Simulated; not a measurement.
# BHS (triplet): PBE, r2SCAN, PBE0, B3LYP, wB97M-V, B2PLYP over vertical spin and charge gaps, cc-pVDZ

How well do these functionals follow the top wave-function level for BHS (triplet) over vertical spin and charge gaps?

The runs use an electronic-structure code, Gaussian basis; cc-pVDZ, all electrons in the functionals, frozen cores in the correlation of double hybrids and RPA.

Plan: PBE, r2SCAN, PBE0, B3LYP, wB97M-V, B2PLYP, at charge 0, triplet; charge 0, singlet; charge 0, quintet; charge 1, doublet; charge 1, quartet.

11 further runs of the same task are left out: 5 for a known fault of the program, 6 set aside as unsound or not needed.

## 1. What is computed

The geometry is a PBE0/def2-TZVP stationary point (not a proven minimum).

3 atoms, charge 0, spin multiplicity 3.

Atoms are counted from 1 here; the program's logs count them from 0.

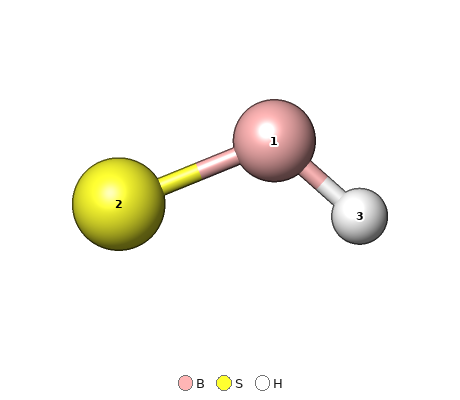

The geometry (boron pink, sulfur yellow, hydrogen white); atoms are numbered from 1 in the order of the file.

No dispersion term is added; wB97M-V holds VV10 nonlocal correlation. B3LYP takes the VWN-RPA correlation.

The geometry shown and the zero of energy belong to the point charge 0, triplet. The yardstick, UCCSDTQ, and other wave-function levels (R restricted, U unrestricted, valence and pair active spaces) come from earlier runs.

## 2. PBE, charge 0, triplet

The input, in.yaml:

```yaml
crystal:
  periodic: [false, false, false]
  atoms:
    - {symbol: B, position_ang: [0.000000, -0.194210, 1.266050]}
    - {symbol: S, position_ang: [0.000000, 0.040248, -0.487697]}
    - {symbol: H, position_ang: [0.000000, 0.802670, 1.935360]}
basis:
  gaussian: {orbitals: cc-pVDZ}
magnetization: {spin_polarized: true, initial_magnetization: 2}
hamiltonian: {xc: {name: PBE}}
output: {orbitals: {seedname: orbitals}}
```

Launch:

```bash
$ dft run in.yaml --threads 1 --pin off --events-out ev --progress --plain --max-ram 2816MiB --backend cpu
```

The program printed, shortened:

```text
Functional definition: PBE
  name "PBE"
  cite "Perdew, Burke & Ernzerhof, Phys. Rev. Lett. 77, 3865 (1996) doi:10.1103/PhysRevLett.77.3865"
  parent pbe
[...]
368 factors; integrals over basis functions are off by at most 1.1e-3 eV
[...]
mean field -11518.91366416 eV, -423.3122693579 hartree, gradient 1.5e-5 eV, S^2 2.003238; 5 other end points of the search recorded, 0 dependent functions left out
reference -11518.91369006 eV, -423.3122703097 hartree; 12, 10 occupied and 25, 27 virtual orbitals, 368 factors
Total energy: -11518.91369006 eV, -423.3122703097 hartree
```

Run time: 1.6 s. Hardware: 1 thread of AMD EPYC 7R13, shared host.

From the report: ⟨S²⟩ of the determinant 2.003 (pure triplet: 2.00).

## 3. PBE, charge 0, singlet

in.yaml: that of step 2 with these lines changed.

```diff
@@ -8,3 +8,3 @@
   gaussian: {orbitals: cc-pVDZ}
-magnetization: {spin_polarized: true, initial_magnetization: 2}
+magnetization: {spin_polarized: true, initial_magnetization: 0}
 hamiltonian: {xc: {name: PBE}}
```

Same command.

The program printed, shortened:

```text
Functional definition: PBE
  name "PBE"
  cite "Perdew, Burke & Ernzerhof, Phys. Rev. Lett. 77, 3865 (1996) doi:10.1103/PhysRevLett.77.3865"
  parent pbe
[...]
368 factors; integrals over basis functions are off by at most 1.1e-3 eV
[...]
mean field -11520.90800874 eV, -423.3855601693 hartree, gradient 2.2e-5 eV, S^2 0.000000; 1 other end points of the search recorded, 0 dependent functions left out
reference -11520.90803356 eV, -423.3855610813 hartree; 11, 11 occupied and 26, 26 virtual orbitals, 368 factors
Total energy: -11520.90803356 eV, -423.3855610813 hartree
```

Wall time 0.61 s (1 thread of AMD EPYC 7R13, shared host).

From the report: ⟨S²⟩ of the determinant 0.000 (pure singlet: 0.00).

From charge 0, triplet: -192.4 kJ/mol.

## 4. PBE, charge 0, quintet

in.yaml: that of step 3 with these lines changed.

```diff
@@ -8,3 +8,3 @@
   gaussian: {orbitals: cc-pVDZ}
-magnetization: {spin_polarized: true, initial_magnetization: 0}
+magnetization: {spin_polarized: true, initial_magnetization: 4}
 hamiltonian: {xc: {name: PBE}}
```

Same command.

The program printed, shortened:

```text
Functional definition: PBE
  name "PBE"
  cite "Perdew, Burke & Ernzerhof, Phys. Rev. Lett. 77, 3865 (1996) doi:10.1103/PhysRevLett.77.3865"
  parent pbe
[...]
368 factors; integrals over basis functions are off by at most 1.1e-3 eV
[...]
mean field -11514.54082312 eV, -423.1515704135 hartree, gradient 4.5e-5 eV, S^2 6.003796; 4 other end points of the search recorded, 0 dependent functions left out
reference -11514.54085172 eV, -423.1515714647 hartree; 13, 9 occupied and 24, 28 virtual orbitals, 368 factors
Total energy: -11514.54085172 eV, -423.1515714647 hartree
```

Run time: 1.2 s. Hardware: 1 thread of AMD EPYC 7R13, shared host.

From the report: ⟨S²⟩ of the determinant 6.004 (pure quintet: 6.00).

From charge 0, triplet: +421.9 kJ/mol.

## 5. PBE, charge 1, doublet

in.yaml: that of step 4 with these lines changed.

```diff
@@ -8,3 +8,4 @@
   gaussian: {orbitals: cc-pVDZ}
-magnetization: {spin_polarized: true, initial_magnetization: 4}
+total_charge: 1
+magnetization: {spin_polarized: true, initial_magnetization: 1}
 hamiltonian: {xc: {name: PBE}}
```

The command is unchanged.

The program printed, shortened:

```text
Functional definition: PBE
  name "PBE"
  cite "Perdew, Burke & Ernzerhof, Phys. Rev. Lett. 77, 3865 (1996) doi:10.1103/PhysRevLett.77.3865"
  parent pbe
[...]
368 factors; integrals over basis functions are off by at most 1.1e-3 eV
[...]
mean field -11510.36345050 eV, -422.9980548013 hartree, gradient 8.2e-6 eV, S^2 0.755876; 4 other end points of the search recorded, 0 dependent functions left out
reference -11510.36347672 eV, -422.9980557647 hartree; 11, 10 occupied and 26, 27 virtual orbitals, 368 factors
Total energy: -11510.36347672 eV, -422.9980557647 hartree
```

Run time: 1.3 s. Hardware: 1 thread of AMD EPYC 7R13, shared host.

From the report: ⟨S²⟩ of the determinant 0.756 (pure doublet: 0.75).

From charge 0, triplet: +825.0 kJ/mol.

## 6. PBE, charge 1, quartet

in.yaml: that of step 5 with these lines changed.

```diff
@@ -9,3 +9,3 @@
 total_charge: 1
-magnetization: {spin_polarized: true, initial_magnetization: 1}
+magnetization: {spin_polarized: true, initial_magnetization: 3}
 hamiltonian: {xc: {name: PBE}}
```

Launched as before.

The program printed, shortened:

```text
Functional definition: PBE
  name "PBE"
  cite "Perdew, Burke & Ernzerhof, Phys. Rev. Lett. 77, 3865 (1996) doi:10.1103/PhysRevLett.77.3865"
  parent pbe
[...]
368 factors; integrals over basis functions are off by at most 1.1e-3 eV
[...]
mean field -11507.84107329 eV, -422.9053591487 hartree, gradient 7.2e-5 eV, S^2 3.753209; 5 other end points of the search recorded, 0 dependent functions left out
reference -11507.84110111 eV, -422.9053601708 hartree; 12, 9 occupied and 25, 28 virtual orbitals, 368 factors
Total energy: -11507.84110111 eV, -422.9053601708 hartree
```

It took 1.1 s on 1 thread of AMD EPYC 7R13, shared host.

From the report: ⟨S²⟩ of the determinant 3.753 (pure quartet: 3.75).

From charge 0, triplet: +1068.3 kJ/mol.

## 7. r2SCAN, charge 0, triplet

The input, in.yaml:

```yaml
crystal:
  periodic: [false, false, false]
  atoms:
    - {symbol: B, position_ang: [0.000000, -0.194210, 1.266050]}
    - {symbol: S, position_ang: [0.000000, 0.040248, -0.487697]}
    - {symbol: H, position_ang: [0.000000, 0.802670, 1.935360]}
basis:
  gaussian: {orbitals: cc-pVDZ}
magnetization: {spin_polarized: true, initial_magnetization: 2}
hamiltonian: {xc: {name: r2SCAN}}
output: {forces: true}
```

Launched as before.

The program printed:

```text
Functional definition: r2SCAN
  name "r2SCAN"
  cite "Furness, Kaplan, Ning, Perdew & Sun, J. Phys. Chem. Lett. 11, 8208 (2020) doi:10.1021/acs.jpclett.0c02405"
  cite "Furness, Kaplan, Ning, Perdew & Sun, J. Phys. Chem. Lett. 11, 9248 (2020) doi:10.1021/acs.jpclett.0c03077"
  parent r2scan
  parameter k0 = 0.174
  parameter k1 = 0.065
  parameter a1 = 4.9479
  exchange = r2scan_x(k0 = k0, k1 = k1, a1 = a1)
  correlation = r2scan_c
368 factors; integrals over basis functions are off by at most 1.1e-3 eV
mean field evaluation 1: about -11522.5394 eV, gradient 1.2e1 eV
mean field evaluation 2: about -11520.8582 eV, gradient 1.9e1 eV
mean field evaluation 4: about -11523.6875 eV, gradient 7.7e-1 eV
mean field evaluation 8: about -11523.6897 eV, gradient 1.2e-2 eV
mean field evaluation 16: about -11523.6897 eV, gradient 7.8e-5 eV
mean field evaluation 32: about -11523.3664 eV, gradient 1.2e0 eV
mean field -11523.68968838 eV, -423.4877850105 hartree, gradient 5.2e-6 eV, S^2 2.005635; 4 other end points of the search recorded, 0 dependent functions left out
the calculation of the forces begins
reference -11523.68969635 eV, -423.4877853035 hartree; 12, 10 occupied and 25, 27 virtual orbitals, 368 factors
Total energy: -11523.68969635 eV, -423.4877853035 hartree
Atom 0 at     0.000000    -0.194210     1.266050 Å, force    -0.000000    -0.429097     0.261538 eV/Å
Atom 1 at     0.000000     0.040248    -0.487697 Å, force    -0.000000     0.101923    -0.394735 eV/Å
Atom 2 at     0.000000     0.802670     1.935360 Å, force     0.000000     0.327174     0.133197 eV/Å
Dipole moment:     0.000000     0.053865    -0.035443 e Å
```

It took 2.5 s on 1 thread of AMD EPYC 7R13, shared host.

From the report: ⟨S²⟩ of the determinant 2.006 (pure triplet: 2.00).

## 8. r2SCAN, charge 0, singlet

in.yaml: that of step 7 with these lines changed.

```diff
@@ -8,3 +8,3 @@
   gaussian: {orbitals: cc-pVDZ}
-magnetization: {spin_polarized: true, initial_magnetization: 2}
+magnetization: {spin_polarized: true, initial_magnetization: 0}
 hamiltonian: {xc: {name: r2SCAN}}
```

Same command.

The program printed, shortened:

```text
Functional definition: r2SCAN
  name "r2SCAN"
  cite "Furness, Kaplan, Ning, Perdew & Sun, J. Phys. Chem. Lett. 11, 8208 (2020) doi:10.1021/acs.jpclett.0c02405"
  cite "Furness, Kaplan, Ning, Perdew & Sun, J. Phys. Chem. Lett. 11, 9248 (2020) doi:10.1021/acs.jpclett.0c03077"
  parent r2scan
[...]
368 factors; integrals over basis functions are off by at most 1.1e-3 eV
[...]
reference -11525.40741365 eV, -423.5509102499 hartree; 11, 11 occupied and 26, 26 virtual orbitals, 368 factors
Total energy: -11525.40741365 eV, -423.5509102499 hartree
Atom 0 at     0.000000    -0.194210     1.266050 Å, force     0.000000     2.428639    -5.171921 eV/Å
Atom 1 at     0.000000     0.040248    -0.487697 Å, force    -0.000000    -1.612448     3.769887 eV/Å
Atom 2 at     0.000000     0.802670     1.935360 Å, force    -0.000000    -0.816192     1.402034 eV/Å
Dipole moment:     0.000000     0.015239     0.297923 e Å
```

Run time: 2.4 s. Hardware: 1 thread of AMD EPYC 7R13, shared host.

From the report: ⟨S²⟩ of the determinant 0.000 (pure singlet: 0.00).

From charge 0, triplet: -165.7 kJ/mol.

## 9. r2SCAN, charge 0, quintet

in.yaml: that of step 8 with these lines changed.

```diff
@@ -8,3 +8,3 @@
   gaussian: {orbitals: cc-pVDZ}
-magnetization: {spin_polarized: true, initial_magnetization: 0}
+magnetization: {spin_polarized: true, initial_magnetization: 4}
 hamiltonian: {xc: {name: r2SCAN}}
```

Same command.

The program printed:

```text
Functional definition: r2SCAN
  name "r2SCAN"
  cite "Furness, Kaplan, Ning, Perdew & Sun, J. Phys. Chem. Lett. 11, 8208 (2020) doi:10.1021/acs.jpclett.0c02405"
  cite "Furness, Kaplan, Ning, Perdew & Sun, J. Phys. Chem. Lett. 11, 9248 (2020) doi:10.1021/acs.jpclett.0c03077"
  parent r2scan
  parameter k0 = 0.174
  parameter k1 = 0.065
  parameter a1 = 4.9479
  exchange = r2scan_x(k0 = k0, k1 = k1, a1 = a1)
  correlation = r2scan_c
368 factors; integrals over basis functions are off by at most 1.1e-3 eV
mean field evaluation 1: about -11516.5840 eV, gradient 1.8e1 eV
mean field evaluation 2: about -11508.9182 eV, gradient 3.3e1 eV
mean field evaluation 4: about -11519.3508 eV, gradient 1.7e0 eV
mean field evaluation 8: about -11519.3739 eV, gradient 7.1e-2 eV
mean field evaluation 16: about -11519.3739 eV, gradient 2.0e-5 eV
mean field evaluation 32: about -11518.3389 eV, gradient 7.1e0 eV
mean field -11519.37391274 eV, -423.3291831812 hartree, gradient 2.0e-5 eV, S^2 6.006941; 5 other end points of the search recorded, 0 dependent functions left out
the calculation of the forces begins
reference -11519.37392086 eV, -423.3291834796 hartree; 13, 9 occupied and 24, 28 virtual orbitals, 368 factors
Total energy: -11519.37392086 eV, -423.3291834796 hartree
Atom 0 at     0.000000    -0.194210     1.266050 Å, force    -0.000000    -2.061152     3.729526 eV/Å
Atom 1 at     0.000000     0.040248    -0.487697 Å, force     0.000000     0.992650    -3.531105 eV/Å
Atom 2 at     0.000000     0.802670     1.935360 Å, force     0.000000     1.068502    -0.198421 eV/Å
Dipole moment:    -0.000000     0.159339    -0.601569 e Å
```

Wall time 2.4 s (1 thread of AMD EPYC 7R13, shared host).

From the report: ⟨S²⟩ of the determinant 6.007 (pure quintet: 6.00).

From charge 0, triplet: +416.4 kJ/mol.

## 10. r2SCAN, charge 1, doublet

in.yaml: that of step 9 with these lines changed.

```diff
@@ -8,4 +8,4 @@
   gaussian: {orbitals: cc-pVDZ}
-magnetization: {spin_polarized: true, initial_magnetization: 4}
+total_charge: 1
+magnetization: {spin_polarized: true, initial_magnetization: 1}
 hamiltonian: {xc: {name: r2SCAN}}
-output: {forces: true}
```

The command is unchanged.

The program printed, shortened:

```text
Functional definition: r2SCAN
  name "r2SCAN"
  cite "Furness, Kaplan, Ning, Perdew & Sun, J. Phys. Chem. Lett. 11, 8208 (2020) doi:10.1021/acs.jpclett.0c02405"
  cite "Furness, Kaplan, Ning, Perdew & Sun, J. Phys. Chem. Lett. 11, 9248 (2020) doi:10.1021/acs.jpclett.0c03077"
  parent r2scan
[...]
368 factors; integrals over basis functions are off by at most 1.1e-3 eV
[...]
mean field -11514.87985481 eV, -423.1640295985 hartree, gradient 1.1e-5 eV, S^2 0.762561; 4 other end points of the search recorded, 0 dependent functions left out
reference -11514.87986270 eV, -423.1640298882 hartree; 11, 10 occupied and 26, 27 virtual orbitals, 368 factors
Total energy: -11514.87986270 eV, -423.1640298882 hartree
```

Run time: 2.8 s. Hardware: 1 thread of AMD EPYC 7R13, shared host.

From the report: ⟨S²⟩ of the determinant 0.763 (pure doublet: 0.75).

From charge 0, triplet: +850.0 kJ/mol.

## 11. r2SCAN, charge 1, quartet

in.yaml: that of step 10 with these lines changed.

```diff
@@ -9,3 +9,3 @@
 total_charge: 1
-magnetization: {spin_polarized: true, initial_magnetization: 1}
+magnetization: {spin_polarized: true, initial_magnetization: 3}
 hamiltonian: {xc: {name: r2SCAN}}
```

Same command.

The program printed, shortened:

```text
Functional definition: r2SCAN
  name "r2SCAN"
  cite "Furness, Kaplan, Ning, Perdew & Sun, J. Phys. Chem. Lett. 11, 8208 (2020) doi:10.1021/acs.jpclett.0c02405"
  cite "Furness, Kaplan, Ning, Perdew & Sun, J. Phys. Chem. Lett. 11, 9248 (2020) doi:10.1021/acs.jpclett.0c03077"
  parent r2scan
[...]
368 factors; integrals over basis functions are off by at most 1.1e-3 eV
[...]
mean field -11512.57502054 eV, -423.0793285011 hartree, gradient 5.9e-5 eV, S^2 3.756275; 2 other end points of the search recorded, 0 dependent functions left out
reference -11512.57502892 eV, -423.0793288092 hartree; 12, 9 occupied and 25, 28 virtual orbitals, 368 factors
Total energy: -11512.57502892 eV, -423.0793288092 hartree
```

It took 1.4 s on 1 thread of AMD EPYC 7R13, shared host.

From the report: ⟨S²⟩ of the determinant 3.756 (pure quartet: 3.75).

From charge 0, triplet: +1072.4 kJ/mol.

## 12. PBE0, charge 0, triplet

in.yaml: that of step 11 with these lines changed.

```diff
@@ -8,4 +8,4 @@
   gaussian: {orbitals: cc-pVDZ}
-total_charge: 1
-magnetization: {spin_polarized: true, initial_magnetization: 3}
-hamiltonian: {xc: {name: r2SCAN}}
+magnetization: {spin_polarized: true, initial_magnetization: 2}
+hamiltonian: {xc: {name: PBE0}}
+output: {forces: true, orbitals: {seedname: orbitals}}
```

Launched as before.

The program printed:

```text
Functional definition: PBE0
  name "PBE0"
  cite "Adamo & Barone, J. Chem. Phys. 110, 6158 (1999) doi:10.1063/1.478522"
  cite "Perdew, Burke & Ernzerhof, Phys. Rev. Lett. 77, 3865 (1996) doi:10.1103/PhysRevLett.77.3865"
  parent pbe
  parameter a = 0.25
  parameter kappa = 0.804
  parameter beta = 0.06672455060314922
  exchange = (1 - a)*pbe_x(kappa = kappa, mu = beta*pi^2/3) + a*exact_x
  correlation = pbe_c(beta = beta)
368 factors; integrals over basis functions are off by at most 1.1e-3 eV
mean field evaluation 1: about -11519.3132 eV, gradient 8.6e0 eV
mean field evaluation 2: about -11519.3734 eV, gradient 8.9e0 eV
mean field evaluation 4: about -11519.9767 eV, gradient 4.0e-1 eV
mean field evaluation 8: about -11520.0540 eV, gradient 5.0e-2 eV
mean field evaluation 16: about -11520.0541 eV, gradient 1.4e-4 eV
mean field -11520.05408906 eV, -423.3541791998 hartree, gradient 2.8e-5 eV, S^2 2.004092; 1 other end points of the search recorded, 0 dependent functions left out
the calculation of the forces begins
reference -11520.05410851 eV, -423.3541799147 hartree; 12, 10 occupied and 25, 27 virtual orbitals, 368 factors
Total energy: -11520.05410851 eV, -423.3541799147 hartree
Atom 0 at     0.000000    -0.194210     1.266050 Å, force    -0.000000    -0.327870     0.197541 eV/Å
Atom 1 at     0.000000     0.040248    -0.487697 Å, force     0.000000     0.060447    -0.354014 eV/Å
Atom 2 at     0.000000     0.802670     1.935360 Å, force    -0.000000     0.267422     0.156472 eV/Å
Dipole moment:     0.000000     0.059426    -0.040042 e Å
```

It took 1.1 s on 1 thread of AMD EPYC 7R13, shared host.

From the report: ⟨S²⟩ of the determinant 2.004 (pure triplet: 2.00).

## 13. PBE0, charge 0, singlet

in.yaml: that of step 12 with these lines changed.

```diff
@@ -8,3 +8,3 @@
   gaussian: {orbitals: cc-pVDZ}
-magnetization: {spin_polarized: true, initial_magnetization: 2}
+magnetization: {spin_polarized: true, initial_magnetization: 0}
 hamiltonian: {xc: {name: PBE0}}
```

Same command.

The program printed, shortened:

```text
Functional definition: PBE0
  name "PBE0"
  cite "Adamo & Barone, J. Chem. Phys. 110, 6158 (1999) doi:10.1063/1.478522"
  cite "Perdew, Burke & Ernzerhof, Phys. Rev. Lett. 77, 3865 (1996) doi:10.1103/PhysRevLett.77.3865"
  parent pbe
[...]
368 factors; integrals over basis functions are off by at most 1.1e-3 eV
[...]
reference -11521.75574533 eV, -423.4167139142 hartree; 11, 11 occupied and 26, 26 virtual orbitals, 368 factors
Total energy: -11521.75574533 eV, -423.4167139142 hartree
Atom 0 at     0.000000    -0.194210     1.266050 Å, force    -0.000000     2.512688    -5.458878 eV/Å
Atom 1 at     0.000000     0.040248    -0.487697 Å, force     0.000000    -1.672538     4.027900 eV/Å
Atom 2 at     0.000000     0.802670     1.935360 Å, force     0.000000    -0.840150     1.430978 eV/Å
Dipole moment:     0.000000     0.010503     0.316618 e Å
```

Run time: 1.3 s. Hardware: 1 thread of AMD EPYC 7R13, shared host.

From the report: ⟨S²⟩ of the determinant 0.000 (pure singlet: 0.00).

From charge 0, triplet: -164.2 kJ/mol.

## 14. PBE0, charge 0, quintet

in.yaml: that of step 13 with these lines changed.

```diff
@@ -8,3 +8,3 @@
   gaussian: {orbitals: cc-pVDZ}
-magnetization: {spin_polarized: true, initial_magnetization: 0}
+magnetization: {spin_polarized: true, initial_magnetization: 4}
 hamiltonian: {xc: {name: PBE0}}
```

The command is unchanged.

The program printed:

```text
Functional definition: PBE0
  name "PBE0"
  cite "Adamo & Barone, J. Chem. Phys. 110, 6158 (1999) doi:10.1063/1.478522"
  cite "Perdew, Burke & Ernzerhof, Phys. Rev. Lett. 77, 3865 (1996) doi:10.1103/PhysRevLett.77.3865"
  parent pbe
  parameter a = 0.25
  parameter kappa = 0.804
  parameter beta = 0.06672455060314922
  exchange = (1 - a)*pbe_x(kappa = kappa, mu = beta*pi^2/3) + a*exact_x
  correlation = pbe_c(beta = beta)
368 factors; integrals over basis functions are off by at most 1.1e-3 eV
mean field evaluation 1: about -11513.2837 eV, gradient 1.7e1 eV
mean field evaluation 2: about -11510.2307 eV, gradient 2.5e1 eV
mean field evaluation 4: about -11515.5796 eV, gradient 1.1e0 eV
mean field evaluation 8: about -11515.6864 eV, gradient 8.9e-2 eV
mean field evaluation 16: about -11515.6866 eV, gradient 2.4e-4 eV
mean field -11515.68655303 eV, -423.1936752111 hartree, gradient 4.7e-5 eV, S^2 6.005248; 2 other end points of the search recorded, 0 dependent functions left out
the calculation of the forces begins
reference -11515.68657456 eV, -423.1936760024 hartree; 13, 9 occupied and 24, 28 virtual orbitals, 368 factors
Total energy: -11515.68657456 eV, -423.1936760024 hartree
Atom 0 at     0.000000    -0.194210     1.266050 Å, force     0.000000    -1.782552     3.752688 eV/Å
Atom 1 at     0.000000     0.040248    -0.487697 Å, force    -0.000000     0.925558    -3.530050 eV/Å
Atom 2 at     0.000000     0.802670     1.935360 Å, force    -0.000000     0.856995    -0.222638 eV/Å
Dipole moment:    -0.000000     0.157781    -0.663519 e Å
```

Run time: 1 s. Hardware: 1 thread of AMD EPYC 7R13, shared host.

From the report: ⟨S²⟩ of the determinant 6.005 (pure quintet: 6.00).

From charge 0, triplet: +421.4 kJ/mol.

## 15. PBE0, charge 1, doublet

in.yaml: that of step 14 with these lines changed.

```diff
@@ -8,4 +8,5 @@
   gaussian: {orbitals: cc-pVDZ}
-magnetization: {spin_polarized: true, initial_magnetization: 4}
+total_charge: 1
+magnetization: {spin_polarized: true, initial_magnetization: 1}
 hamiltonian: {xc: {name: PBE0}}
-output: {forces: true, orbitals: {seedname: orbitals}}
+output: {orbitals: {seedname: orbitals}}
```

Launched as before.

The program printed, shortened:

```text
Functional definition: PBE0
  name "PBE0"
  cite "Adamo & Barone, J. Chem. Phys. 110, 6158 (1999) doi:10.1063/1.478522"
  cite "Perdew, Burke & Ernzerhof, Phys. Rev. Lett. 77, 3865 (1996) doi:10.1103/PhysRevLett.77.3865"
  parent pbe
[...]
368 factors; integrals over basis functions are off by at most 1.1e-3 eV
[...]
mean field -11511.30508955 eV, -423.0326593982 hartree, gradient 3.0e-6 eV, S^2 0.758309; 1 other end points of the search recorded, 0 dependent functions left out
reference -11511.30510933 eV, -423.0326601249 hartree; 11, 10 occupied and 26, 27 virtual orbitals, 368 factors
Total energy: -11511.30510933 eV, -423.0326601249 hartree
```

Run time: 1.2 s. Hardware: 1 thread of AMD EPYC 7R13, shared host.

From the report: ⟨S²⟩ of the determinant 0.758 (pure doublet: 0.75).

From charge 0, triplet: +844.2 kJ/mol.

(Continued in part 2 of 3.)
